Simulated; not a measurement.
# Zr6Al2Fe: where the electrons are, part 2 of 2

Aim: see in Zr6Al2Fe how the density differs from that of free atoms, which states sit where, how compression changes the bonding charge, how the density follows a moved atom and where a hole goes. The geometry is as listed and is not relaxed.

DFT PBE, scalar-relativistic, plane waves, PAW. Earlier steps stand in the parts before.

## 5. The cell at 90 % of its volume

Fractional coordinates and the k mesh are kept.

input.yaml reads:

```yaml
crystal:
  lattice:
    - [7.6473517686, 0.0, 0.0]
    - [-3.8236758843, 6.6228009034, 0.0]
    - [0.0, 0.0, 3.2443339791]
  atoms:
    - { symbol: Zr, position: [0.2531, 0.0, 0.5] }
    - { symbol: Zr, position: [0.7469, 0.7469, 0.5] }
    - { symbol: Zr, position: [0.0, 0.2531, 0.5] }
    - { symbol: Zr, position: [0.6035, 0.0, 0.0], spin: 0.01 }
    - { symbol: Zr, position: [0.3965, 0.3965, 0.0], spin: 0.01 }
    - { symbol: Zr, position: [0.0, 0.6035, 0.0], spin: 0.01 }
    - { symbol: Al, position: [0.3333333333, 0.6666666667, 0.5] }
    - { symbol: Al, position: [0.6666666667, 0.3333333333, 0.5] }
    - { symbol: Fe, position: [0.0, 0.0, 0.0], spin: 0.07 }
magnetization:
  spin_polarized: true
basis:
  ecutwfc: 420
  fft_grid_basis: typed
kpoints:
  mp_grid: { grid: [6, 6, 10] }
hamiltonian:
  xc: pbe
  pseudopotentials: { kind: paw }
scf:
  occupations: { method: gaussian, width: 0.05 }
output:
  forces: true
  stress: true
  eigenvalues: true
  bader: true
  write_density: true
  volumetric_format: npy
  populations: true
  elf: true
```

Started as:

```console
dft run input.yaml --threads 2 --pin off --max-ram 4096MiB --backend cpu --events-out ev --progress --plain --runs-dir out
```

Standard output:

```text
Warning: RAYON_NUM_THREADS=2 ignored (pool sized by the plan → 2); use --threads N
Engine: dft, aarch64-unknown-linux-gnu
Pseudopotentials: kind: paw
Pseudopotential: Zr, paw, valence charge 12, recommended cutoff 420 eV (normal), Zr.paw
Pseudopotential: Al, paw, valence charge 3, recommended cutoff 420 eV (normal), Al.paw
Pseudopotential: Fe, paw, valence charge 16, recommended cutoff 420 eV (normal), Fe.paw
Functional definition: PBE
  parameter kappa = 0.804
  parameter beta = 0.06672455060314922
  exchange = pbe_x(kappa = kappa, mu = beta*pi^2/3)
  correlation = pbe_c(beta = beta)
Crystal: 9 atoms, lattice volume = 164.315 Å³
Basis set: ecut = 420 eV, 3209 PW (Γ), exchange–correlation on 108×108×48 points (8 copies of the dense FFT grid, shifted against one another)
Bands: 57, of which v1, the nominal top of the filled ones, is band 47 counted from 1 (46 counted from 0)
Symmetry: 12 space group operations
Space group: P-62m (ITA 189), of the structure as read, at distance tolerance 5.5e-5 Å
Magnetic group: BNS 189.221 (UNI 1451), of the structure as read, at distance tolerance 5.5e-5 Å
k-points: 42 of 360 (time reversal used)
Non-local potential: Zr, projectors of the file, l = 0: 3, l = 1: 2, l = 2: 2, l = 3: 2
Non-local potential: Al, projectors of the file, l = 0: 2, l = 1: 2, l = 2: 1
Non-local potential: Fe, projectors of the file, l = 0: 3, l = 1: 2, l = 2: 3, l = 3: 1
PAW form: soft (Blöchl's): semilocal exchange-correlation on the pseudo side does not see the compensation charge
PAW one-centre angular grid: Zr, 590 points (default); XC on 64 Gauss nodes
PAW one-centre angular grid: Al, 110 points (default); XC on 64 Gauss nodes
PAW one-centre angular grid: Fe, 590 points (default); XC on 64 Gauss nodes
Initial density: superposition of atomic densities (chi_scale 0.1, normalization cell, long waves kept (reshape's long-wave potential 0.04 eV rms))
Starting moments: Σ|m| = 0.1 μB on 4 of 9 sites
Initial wavefunctions: pseudopotential atomic-orbital guess
Functional: x = pbe(κ = 0.804, μ = 0.2195149727645171), c = pbe(β = 0.06672455060314922)
SCF iter   1: F=—  HF=-30663.111712 eV  |F-HF|=—  |Δ(HF+E_count)|=         —  Δρ=4.79e-2 (↑4.79e-2 ↓4.58e-2)  dr2=1.39e1  dr2_m=1.95e-3  M=0.027 μB ∫|m|=0.045 μB  β_m=0.30  ethr=3.10e-3  ⟨swp⟩=6.1  Hψ=16682  notcnv=0
Mixer restart at iter 1: flushing history
preconditioner: auto → Kerker (q_TF=auto, 2.486 Å⁻¹)  [metal: Δε(μ)=0.008 eV  Ē_g=3.686 eV  σ=0.050 eV  W_gap=0.09  n_scr=32 (ndim 8)  ℏωp=17.9 eV  f_vac=0.000  D(μ)=8.76/eV (n_scr^D=74)]
spin=Collinear: Kerker preconditioning applied to the charge; magnetization (m = ρ↑ − ρ↓) channel mixes plain (no charge-response kernel on spin).
SCF iter   2: F=—  HF=-30659.249466 eV  |F-HF|=—  |Δ(HF+E_count)|=    3.86e0  Δρ=1.25e-2 (↑1.25e-2 ↓1.25e-2)  dr2=1.21e0  dr2_m=5.45e-4  M=0.037 μB ∫|m|=0.049 μB  β_m=0.31  ethr=3.10e-3  ⟨swp⟩=3.2  Hψ=10932  notcnv=0  defer=218
SCF iter   3: F=—  HF=-30659.474633 eV  |F-HF|=—  |Δ(HF+E_count)|=   2.25e-1  Δρ=1.01e-2 (↑9.89e-3 ↓1.01e-2)  dr2=7.52e-1  dr2_m=1.55e-4  M=0.039 μB ∫|m|=0.053 μB  β_m=0.65  ethr=1.29e-3  ⟨swp⟩=2.0  Hψ=6956  notcnv=0  defer=234
SCF iter   4: F=—  HF=-30660.542681 eV  |F-HF|=—  |Δ(HF+E_count)|=    1.07e0  Δρ=9.12e-3 (↑8.07e-3 ↓9.12e-3)  dr2=7.87e-1  dr2_m=4.51e-4  M=0.024 μB ∫|m|=0.038 μB  β_m=0.83  ethr=8.00e-4  ⟨swp⟩=3.0  Hψ=9718  notcnv=0  defer=234
SCF iter   5: F=—  HF=-30660.616614 eV  |F-HF|=—  |Δ(HF+E_count)|=   7.39e-2  Δρ=4.52e-3 (↑4.52e-3 ↓4.36e-3)  dr2=1.02e-1  dr2_m=1.18e-5  M=0.005 μB ∫|m|=0.012 μB  β_m=0.91  ethr=8.00e-4  ⟨swp⟩=3.0  Hψ=7953  notcnv=0  defer=244
SCF iter   6: F=—  HF=-30660.637468 eV  |F-HF|=—  |Δ(HF+E_count)|=   2.09e-2  Δρ=1.86e-3 (↑1.86e-3 ↓1.64e-3)  dr2=2.00e-2  dr2_m=1.92e-5  M=0.007 μB ∫|m|=0.013 μB  β_m=0.96  ethr=1.09e-4  ⟨swp⟩=2.0  Hψ=6710  notcnv=0  defer=244
SCF iter   7: F=—  HF=-30660.640244 eV  |F-HF|=—  |Δ(HF+E_count)|=   2.78e-3  Δρ=2.98e-4 (↑2.98e-4 ↓1.88e-4)  dr2=6.21e-4  dr2_m=5.17e-6  M=0.007 μB ∫|m|=0.012 μB  β_m=0.98  ethr=2.13e-5  ⟨swp⟩=2.0  Hψ=6604  notcnv=0  defer=244
SCF iter   8: F=—  HF=-30660.640386 eV  |F-HF|=—  |Δ(HF+E_count)|=   1.42e-4  Δρ=2.00e-4 (↑2.00e-4 ↓2.95e-5)  dr2=8.67e-5  dr2_m=1.21e-5  M=0.004 μB ∫|m|=0.008 μB  β_m=0.99  ethr=6.61e-7  ⟨swp⟩=2.0  Hψ=6092  notcnv=0  defer=244
SCF iter   9: F=—  HF=-30660.640359 eV  |F-HF|=—  |Δ(HF+E_count)|=   2.67e-5  Δρ=8.52e-5 (↑1.24e-5 ↓8.52e-5)  dr2=1.57e-5  dr2_m=2.40e-6  M=0.002 μB ∫|m|=0.004 μB  β_m=0.99  ethr=9.23e-8  ⟨swp⟩=2.2  Hψ=7455  notcnv=0  defer=244
SCF iter  10: F=—  HF=-30660.640362 eV  |F-HF|=—  |Δ(HF+E_count)|=   3.10e-6  Δρ=4.34e-5 (↑9.39e-6 ↓4.34e-5)  dr2=2.73e-6  dr2_m=9.16e-7  M=0.001 μB ∫|m|=0.002 μB  β_m=1.00  ethr=1.67e-8  ⟨swp⟩=2.0  Hψ=5829  notcnv=0  defer=244
SCF iter  11: F=—  HF=-30660.640362 eV  |F-HF|=—  |Δ(HF+E_count)|=   6.76e-8  Δρ=7.17e-6 (↑7.17e-6 ↓2.51e-6)  dr2=4.45e-8  dr2_m=3.29e-8  M=0.000 μB ∫|m|=0.001 μB  β_m=0.98  ethr=2.90e-9  ⟨swp⟩=2.1  Hψ=7081  notcnv=0  defer=244
SCF iter  12: F=—  HF=-30660.640362 eV  |F-HF|=—  |Δ(HF+E_count)|=   9.01e-9  Δρ=1.95e-6 (↑8.87e-7 ↓1.95e-6)  dr2=7.98e-9  dr2_m=7.91e-10  M=-0.000 μB ∫|m|=0.000 μB  β_m=0.89  ethr=4.73e-11  ⟨swp⟩=2.2  Hψ=8738  notcnv=0  defer=244
SCF iter  13: F=-30660.640362 eV  HF=-30660.640362 eV  |F-HF|=8.95e-8  |Δ(HF+E_count)|=   2.52e-9  Δρ=3.33e-6 (↑3.33e-6 ↓3.16e-6)  dr2=9.25e-8  dr2_m=6.49e-11  M=-0.000 μB ∫|m|=0.000 μB  ethr=8.49e-12  ⟨swp⟩=7.3  Hψ=16997  notcnv=0
SCF 1 converged in 13 iterations: F = -30660.640362 eV  dr2 = 9.25e-8
WARN: the starting moments were not kept: the SCF closed with an absolute magnetisation of 1.0e-4 μB, where they sum to 0.1 μB in size (4 sites). That is at most 0.1 of that sum. Measured as dr2_m measures the in/out step, that magnetisation stands 5.8e-10 eV from none, at or under the dr2_threshold of 1.0e-7 eV: it is no larger than a step whose dr2_m would equal this threshold. The system may hold no moment; this SCF shows only that its start led to no more than that. To try another start: raise the starting moments (crystal.atoms[].spin, magnetization.per_species, magnetization.initial_magnetization, or on a non-collinear deck that types none of these the spinor_matrix: blocks that start its atoms; where the total moment is fixed, keep their sum and leave initial_magnetization as it is; typed ones take the place of any that the run laid by itself, positive ones on a crystal's lanthanoids without a Hubbard term where scf.initial_density.shell_occupations: [] is typed) or, if the notice of its spin-set hold's release reads "site moments contracting" or "site moments show no strong build", lengthen the hold (scf.mixing.spin_hold: { on: { confirm: 4 } }). Each may lead to a state that holds a moment. A second SCF, from the converged charge density, with the starting moments and any scf.initial_density.shell_occupations laid on it anew, would have followed, and was not run: the deck does not ask for one (magnetization.retry_lost_moments is false, the default). To let it run, set magnetization.retry_lost_moments: true and run the deck again, where that key's refused combinations let it; where memory then withholds it, that run's warning says so.
SCF converged after 13 iterations
Magnetization: -0.0001 μB (47.0000 up, 47.0000 down)
Absolute magnetization: 0.0001 μB (∫|ρ↑−ρ↓|, with the PAW one-centre terms)
Spin contamination: 0.0000 ħ² per cell (⟨S²⟩ above its minimum at these occupations)
Per-site moments (μB) at R_I (Å): [(-7.106992861328037e-6, 1.0417368098806665), (-7.1069928612991535e-6, 1.0417368098806667), (-7.1069928613585644e-6, 1.0417368098806665), (-5.761672166833954e-6, 1.176268795486315), (-5.761672166757171e-6, 1.1762687954863151), (-5.761672166769459e-6, 1.176268795486315), (-1.366764505677638e-7, 1.176268795486315), (-1.3667645053681202e-7, 1.176268795486315), (1.3489559039112365e-5, 1.0417368098806665)]
Free energy (F): -30660.640362 eV
Harris-Foulkes:  -30660.640362 eV  (|F-HF|=8.95e-8)
Internal energy: -30660.626657 eV  (E = F + TS)
E sigma→0 (E₀):  -30660.633510 eV
Entropy (-TS):   -0.013706 eV (-1.523 meV/atom)
Fermi energy:    14.615102 eV
--- Per-component energies (eV) ---
  E_band       = -720.536148
  E_kinetic    = 2425.557470
  E_local      = -7906.751443  (includes V_loc(G=0)·N_el)
  E_nonlocal   = 719.936283
  E_hartree    = 3101.315876
  E_xc         = -1177.858862
  E_vxc        = -1369.414348  (∫ρ·V_xc dr)
  E_paw        = -20027.602549  (= ΣΔE_a)
  E_vpaw       = -792.521151  (= ΣTr[D̂ρ^β])
  E_aug_tail   = 0.000969  (compensation charges beyond the density's cutoff)
  E_ewald      = -7795.224401
  E_smearing   = -0.013706  (= −TS)
  E_closure    = -0.000000  (closes the sum)
  Σ components = -30660.640362   (vs F -30660.640362, Δ=0.00e0)
--- Forces (eV/Å), atoms counted from 1 ---
  atom   1  Zr     0.03740607     0.00000000     0.00000000
  atom   2  Zr    -0.01870304    -0.03239461     0.00000000
  atom   3  Zr    -0.01870304     0.03239461     0.00000000
  atom   4  Zr    -0.12057416    -0.00000000     0.00000000
  atom   5  Zr     0.06028708     0.10442029     0.00000000
  atom   6  Zr     0.06028708    -0.10442029     0.00000000
  atom   7  Al     0.00000000     0.00000000     0.00000000
  atom   8  Al     0.00000000     0.00000000     0.00000000
  atom   9  Fe    -0.00000000     0.00000000     0.00000000
  max |Σ_I F_I| component: 3.01e-17 eV/Å
--- Stress (GPa, compression-positive) ---
       13.670787       0.000000       0.000000
        0.000000      13.670787       0.000000
        0.000000       0.000000      10.982336
  P = ⅓ Tr σ = 12.7746 GPa (127.746 kbar)
--- Band table (eV; the first three rows and the last of 84) ---
  k-point 0 ↑: bands = ["-71.9363", "-38.0852", "-38.0226", "-38.0226", "-33.6848", "-33.6355", "-33.6355", "-33.4466", "-33.4466", "-33.4293", "-12.1171", "-12.0703", "-12.0421", "-12.0421", "-11.8207", "-11.8207", "-11.6048", "-11.6048", "-11.5770", "-11.4496", "-11.4184", "-11.4184", "-11.3444", "-11.3444", "-11.3077", "-11.2793", "-11.2793", "-11.1983", "7.2481", "9.1847", "10.5008", "11.2460", "11.2460", "11.3357", "11.8616", "11.8616", "12.1790", "12.1790", "13.0884", "13.0884", "13.1220", "13.3592", "13.3592", "14.4546", "14.4546", "15.3118", "15.4285", "15.7464", "15.7464", "16.0247", "16.0487", "16.0487", "16.0935", "16.0935", "16.5320", "16.6848", "17.1093"]
  k-point 1 ↑: bands = ["-71.9362", "-38.0875", "-38.0220", "-38.0220", "-33.6771", "-33.6315", "-33.6315", "-33.4432", "-33.4432", "-33.4281", "-12.0978", "-12.0500", "-12.0291", "-12.0291", "-11.8294", "-11.8294", "-11.6465", "-11.6465", "-11.6138", "-11.4632", "-11.4256", "-11.4256", "-11.3827", "-11.3827", "-11.3182", "-11.2699", "-11.2699", "-11.2534", "7.4238", "9.2480", "10.6459", "11.3964", "11.3964", "11.4805", "12.0623", "12.0623", "12.2225", "12.2225", "13.0570", "13.0570", "13.2309", "13.3430", "13.3430", "14.3660", "14.3660", "14.9242", "14.9812", "15.3057", "15.3057", "15.8491", "15.8491", "15.9270", "16.3374", "16.3374", "16.3784", "16.6287", "17.0475"]
  k-point 2 ↑: bands = ["-71.9360", "-38.0934", "-38.0205", "-38.0205", "-33.6564", "-33.6210", "-33.6210", "-33.4344", "-33.4344", "-33.4254", "-12.0466", "-12.0055", "-12.0055", "-11.9930", "-11.8684", "-11.8684", "-11.7412", "-11.7412", "-11.7015", "-11.5190", "-11.4710", "-11.4710", "-11.4067", "-11.4067", "-11.3827", "-11.3492", "-11.2795", "-11.2795", "7.9264", "9.4251", "11.0278", "11.6835", "11.6835", "11.8525", "12.2775", "12.2775", "12.5093", "12.5093", "13.1685", "13.1685", "13.3162", "13.3162", "13.4070", "14.1585", "14.2173", "14.2173", "14.2477", "14.6909", "14.6909", "15.4301", "15.4814", "15.4814", "15.7475", "16.6720", "16.6720", "16.7349", "17.2567"]
  k-point 41 ↓: bands = ["-71.9354", "-38.1089", "-38.0164", "-38.0164", "-33.5953", "-33.5953", "-33.5937", "-33.4228", "-33.4114", "-33.4114", "-12.1581", "-12.0889", "-12.0889", "-12.0157", "-12.0157", "-12.0132", "-11.7314", "-11.7297", "-11.7297", "-11.5930", "-11.5691", "-11.5691", "-11.5497", "-11.5497", "-11.4820", "-11.4200", "-11.3313", "-11.3313", "10.0894", "10.0894", "11.2270", "11.2270", "11.4334", "11.7114", "12.5529", "12.5529", "12.9063", "12.9063", "13.1015", "13.2455", "13.2455", "13.2687", "13.8159", "13.8159", "13.8382", "13.8788", "14.3095", "14.3095", "14.7048", "14.7048", "14.9336", "15.2283", "16.4629", "16.4629", "16.5052", "16.5052", "17.3205"]
--- Löwdin populations: 9 sites ---
  site symbol       q [e]    m [muB]
     0     Zr     11.8413    -0.0000
     1     Zr     11.8413    -0.0000
     2     Zr     11.8413    -0.0000
     3     Zr     11.7787    -0.0000
     4     Zr     11.7787    -0.0000
     5     Zr     11.7787    -0.0000
     6     Al      3.4173    -0.0000
     7     Al      3.4173    -0.0000
     8     Fe     15.8249     0.0000
  spilling = 0.005110 (of n_electrons = 94.000000)
--- Bader charges: 9 sites ---
  site symbol  charge [e]  shift [e]    m [muB]
     0     Zr      0.6713     0.0001     0.0000
     1     Zr      0.6713     0.0001     0.0000
     2     Zr      0.6713     0.0001     0.0000
     3     Zr      0.6525     0.0000     0.0000
     4     Zr      0.6524     0.0000     0.0000
     5     Zr      0.6525     0.0000     0.0000
     6     Al     -1.1357     0.0000     0.0000
     7     Al     -1.1357     0.0000     0.0000
     8     Fe     -1.6999     0.0003     0.0000
  estimated error of the sums over rays = 5.9e-4 e
```

Run time: 3.1 min. Hardware: 2 threads of Arm Neoverse N1, shared host; peak memory 0.83 GiB.

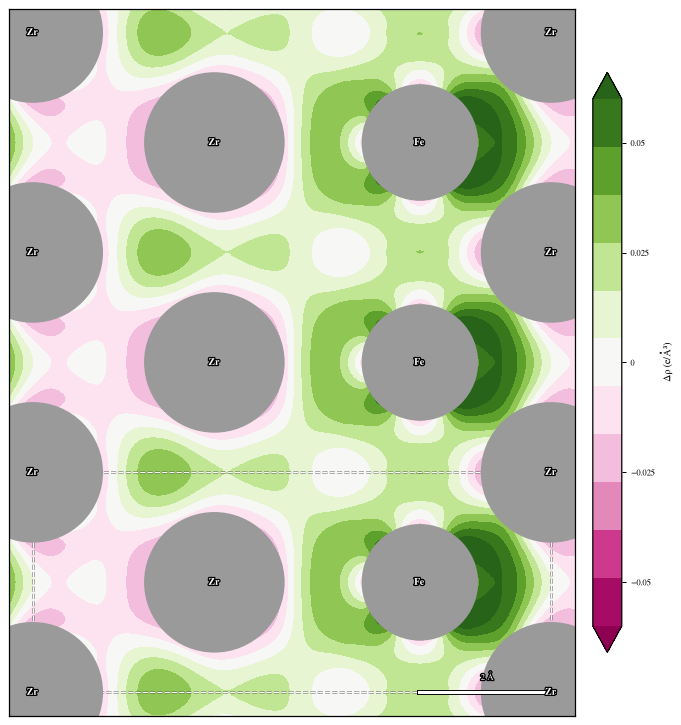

Density of the crystal less the sum of free-atom densities: a map on the (010) plane of the conventional cell, with grey discs over the atomic cores.

Where does charge go when the atoms form this crystal?

- Fe–Zr (2.53 Å): Δρ is +0.04 e/Å³ at the midpoint.
- Al–Zr (2.85 Å): Δρ is +0.006 e/Å³ at the midpoint.
- Al–Zr (2.90 Å): Δρ is +0.01 e/Å³ at the midpoint.
- Outside the cores the largest gain is 0.07 e/Å³, at the edge of the Fe core regions, and the largest loss 0.06 e/Å³, at the edge of the Zr core regions.
- The rearranged charge, half the integral of |Δρ|, is about 0.19 e an atom.
- Bader charges: Zr +0.66, Al −1.14 and Fe −1.70 e.

Does the calculation give a gap?

It is a metal at this level of theory.

## 6. Removing 0.5 electron a cell

A uniform background keeps the cell neutral, and the atoms stay fixed.

input.yaml reads:

```yaml
crystal:
  lattice:
    - [7.9207, 0.0, 0.0]
    - [-3.96035, 6.8595274158, 0.0]
    - [0.0, 0.0, 3.3603]
  atoms:
    - { symbol: Zr, position: [0.2531, 0.0, 0.5] }
    - { symbol: Zr, position: [0.7469, 0.7469, 0.5] }
    - { symbol: Zr, position: [0.0, 0.2531, 0.5] }
    - { symbol: Zr, position: [0.6035, 0.0, 0.0], spin: 0.01 }
    - { symbol: Zr, position: [0.3965, 0.3965, 0.0], spin: 0.01 }
    - { symbol: Zr, position: [0.0, 0.6035, 0.0], spin: 0.01 }
    - { symbol: Al, position: [0.3333333333, 0.6666666667, 0.5] }
    - { symbol: Al, position: [0.6666666667, 0.3333333333, 0.5] }
    - { symbol: Fe, position: [0.0, 0.0, 0.0], spin: 0.07 }
magnetization:
  spin_polarized: true
total_charge: 0.5
basis:
  ecutwfc: 420
  fft_grid_basis: typed
kpoints:
  mp_grid: { grid: [6, 6, 10] }
hamiltonian:
  xc: pbe
  pseudopotentials: { kind: paw }
scf:
  occupations: { method: gaussian, width: 0.05 }
output:
  forces: true
  stress: true
  eigenvalues: true
  bader: true
  write_density: true
  volumetric_format: npy
  populations: true
```

Started as:

```console
dft run input.yaml --threads 2 --pin off --max-ram 4096MiB --backend cpu --events-out ev --progress --plain --runs-dir out
```

Standard output, cut to the lines that bear on the results:

```text
Warning: RAYON_NUM_THREADS=2 ignored (pool sized by the plan → 2); use --threads N
[...]
Pseudopotentials: kind: paw
Pseudopotential: Zr, paw, valence charge 12, recommended cutoff 420 eV (normal), Zr.paw
Pseudopotential: Al, paw, valence charge 3, recommended cutoff 420 eV (normal), Al.paw
Pseudopotential: Fe, paw, valence charge 16, recommended cutoff 420 eV (normal), Fe.paw
Functional definition: PBE
[...]
Crystal: 9 atoms, lattice volume = 182.573 Å³
Basis set: ecut = 420 eV, 3617 PW (Γ), exchange–correlation on 108×108×48 points (8 copies of the dense FFT grid, shifted against one another)
Bands: 57, of which v1, the nominal top of the filled ones, is band 47 counted from 1 (46 counted from 0)
Symmetry: 12 space group operations
Space group: P-62m (ITA 189), of the structure as read, at distance tolerance 5.7e-5 Å
Magnetic group: BNS 189.221 (UNI 1451), of the structure as read, at distance tolerance 5.7e-5 Å
k-points: 42 of 360 (time reversal used)
[...]
Starting moments: Σ|m| = 0.1 μB on 4 of 9 sites
[...]
WARN: the starting moments were not kept: the SCF closed with an absolute magnetisation of 1.4e-4 μB, where they sum to 0.1 μB in size (4 sites). That is at most 0.1 of that sum. Measured as dr2_m measures the in/out step, that magnetisation stands 2.7e-9 eV from none, at or under the [...]
        2.457912      -0.000000      -0.000000
        0.000000       2.457912       0.000000
       -0.000000       0.000000       0.561053
  P = ⅓ Tr σ = 1.8256 GPa (18.256 kbar)
--- Band table (eV; the first three rows and the last of 84) ---
[...]
--- Löwdin populations: 9 sites ---
  site symbol       q [e]    m [muB]
     0     Zr     11.7422    -0.0000
     1     Zr     11.7422    -0.0000
     2     Zr     11.7422    -0.0000
     3     Zr     11.6452    -0.0000
     4     Zr     11.6452    -0.0000
     5     Zr     11.6452    -0.0000
     6     Al      3.4954    -0.0000
     7     Al      3.4954    -0.0000
     8     Fe     15.8163     0.0000
  spilling = 0.005676 (of n_electrons = 93.500000)
--- Bader charges: 9 sites ---
  site symbol  charge [e]  shift [e]    m [muB]
     0     Zr      0.7707     0.0002     0.0000
     1     Zr      0.7708     0.0002     0.0000
     2     Zr      0.7707     0.0002     0.0000
     3     Zr      0.7532     0.0000     0.0000
     4     Zr      0.7532     0.0000     0.0000
     5     Zr      0.7532     0.0000     0.0000
     6     Al     -1.1654     0.0000     0.0000
     7     Al     -1.1654     0.0000     0.0000
     8     Fe     -1.7409     0.0006     0.0000
  estimated error of the sums over rays = 6.2e-4 e
```

It took 6.8 min on 2 threads of Arm Neoverse N1, shared host; peak memory 0.96 GiB.

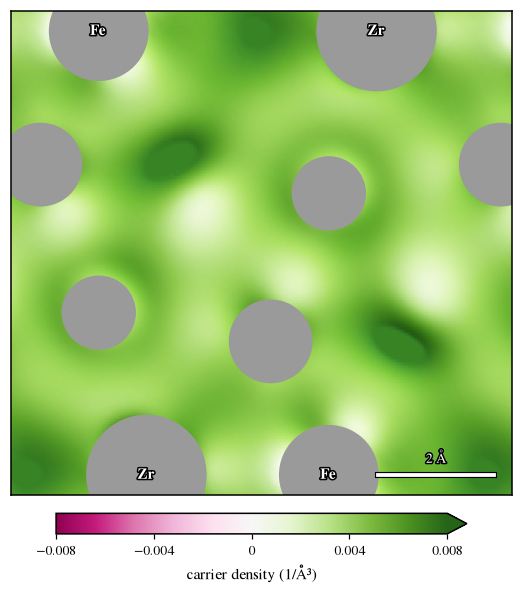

Where the hole sits when 0.5 electron is taken from the 9-atom cell (uniform compensating background, atoms fixed); the change of density for each carrier, counted positive where the carrier is: a map on the (011) plane of the conventional cell, with grey discs over the atomic cores.

On which atoms does the carrier sit?

In space (atomic cells sized by Bader volumes, not orbital character) the change of density that the hole brings, screening included, divides as Zr about 70 %, Al about 20 % and Fe about 10 %; this need not match the band edge's orbital character. Outside the cores it is densest at the edge of the Zr core regions. There is almost no counter-flow of charge.

## 7. What came out

This closing draws on all 2 parts.

```
                     quantity                                                                      value
              gap on the mesh                                                               none (metal)
                     pressure                                                                   -0.8 GPa
                Bader charges                                    Zr +0.69 to +0.72, Al -1.23, Fe -1.79 e
                       moment                                                               0.10 μB/cell
the states at the Fermi level                                Zr 4d (70 %), Fe 3d (10 %) and Al 3p (10 %)
               at 90 % volume  12.8 GPa, gap none (metal), Bader Zr +0.65 to +0.67, Al -1.14, Fe -1.70 e
```

What this shows: Fe–Zr goes from 2.62 to 2.53 Å with the volume, and the deformation density at its midpoint stays at +0.04 e/Å³. In space (atomic cells sized by Bader volumes, not orbital character) the change of density that the hole brings, screening included, divides as Zr about 70 %, Al about 20 % and Fe about 10 %; this need not match the band edge's orbital character. Some planned runs did not finish and are left out.

In a charged cell the pressure and stress hold a term of the neutralising background, so they aren't those of the solid.
